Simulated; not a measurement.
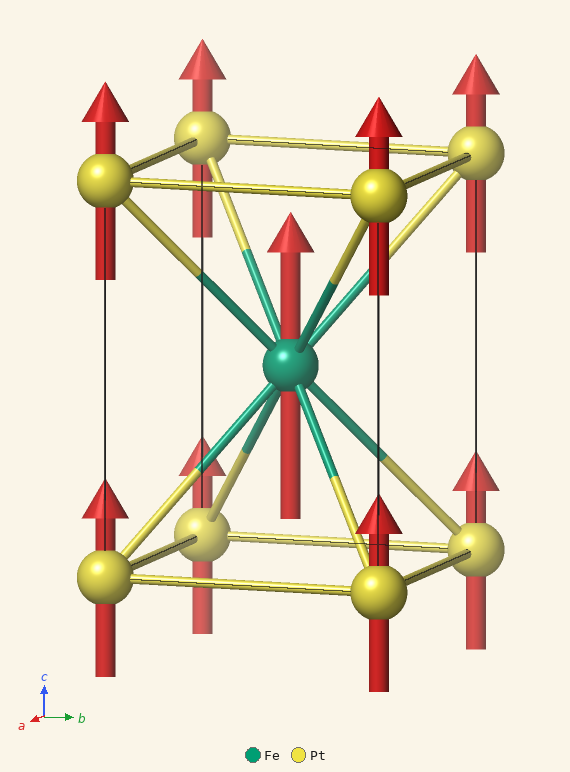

We look at a ball-and-stick model of the crystal slightly off an axis. The simulation cell is drawn as a box. Arrows are the site magnetic moments above 0.25 μB; longer means larger, and red and blue are up and down (without spin-orbit coupling the axis itself is arbitrary).

This is the state reached for FePt. Setup: DFT PBEsol, scalar-relativistic, plane waves, PAW; a kinetic-energy cutoff of 420 eV, a 22×22×16 k-point grid, Gaussian smearing of 0.15 eV, collinear spins.

Read the magnetic state from the picture.

Ferromagnetic (within this cell). Site moments: 1 Fe +3.1 μB and 1 Pt +0.4 μB. The net spin moment of the whole cell is 3.4 μB.

Starting structure: a structure as deposited in the Crystallography Open Database. The cell was then strained or its atoms displaced on purpose. It went into a calculation with the program.

At this level of theory the cell isn't at rest (stretched, at -16 GPa), so its distances can differ from those at equilibrium, the more so the softer the solid, and its magnetic state may change on relaxation.

The PBEsol single point behind this (2 atoms in its input) needed 35 s on 2 threads of Arm Neoverse V2, with a peak memory of 0.9 GiB. Launch command: `dft run input.yaml --threads 2 --pin off --max-ram 5120MiB --backend cpu --events-out ev --progress --plain --runs-dir out`. The host was shared, so the time is rough. The program was a development build.
